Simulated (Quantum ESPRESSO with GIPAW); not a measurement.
# NaCNS: ¹³C shift tensor and powder pattern

NaCNS in the orthorhombic space group Pnma. The magnetic shielding tensors come from a GIPAW calculation (PBEsol, Quantum ESPRESSO), after the atoms had been relaxed in the given cell. A straight line, fitted to 6 measured shifts of other solids with a scatter of 0.8 ppm, turns shielding into shift; the zero is tetramethylsilane. The plot shows what the C site would give in a powder that doesn't spin, from the shielding tensor alone; couplings to other nuclei are left out, and 5.3 ppm of broadening is added.

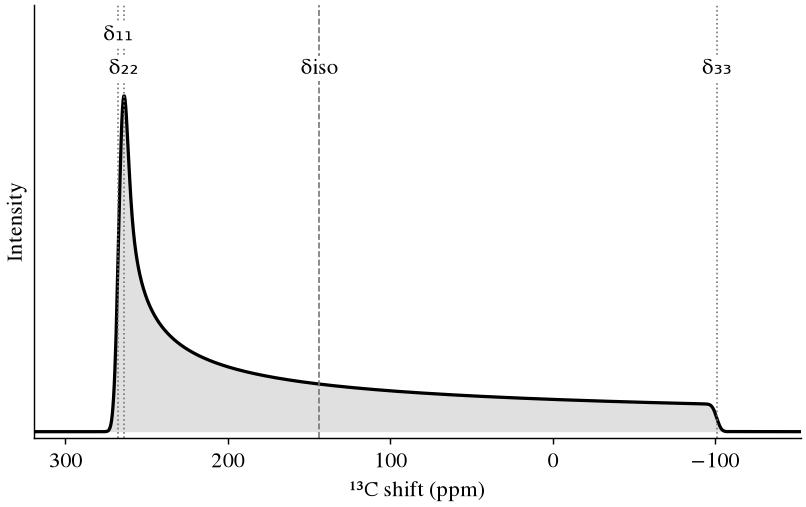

## Questions

1. At which shifts do the tensor's principal values lie?
2. Where would the line stand under fast magic-angle spinning?
3. How large is the span?

## Answers

1. 267.6, 264.2 and −101.1 ppm: the two ends and the peak between them.
2. At their mean, 143.6 ppm.
3. 368.7 ppm.

Each C atom has one N and one S at 1.19 to 1.63 Å. The most shielded direction (δ₃₃) points along the short bond to N.

Wall times in the study that this comes from, which may hold more runs than are used here (PBEsol, NaCSN, 16 atoms, k-mesh 2×5×3, cutoff 75 Ry), all on 4 MPI ranks of Arm Neoverse V1, shared host:

| program | run | wall time |
| --- | --- | --- |
| Quantum ESPRESSO | SCF | 4.5 min |
| Quantum ESPRESSO's gipaw.x | NMR shieldings | 52 min |

Each time is that of one step. Some steps read the files of earlier runs, which need not all be listed here.

[This study's Quantum ESPRESSO runs used a patched development version (8.0dev).]
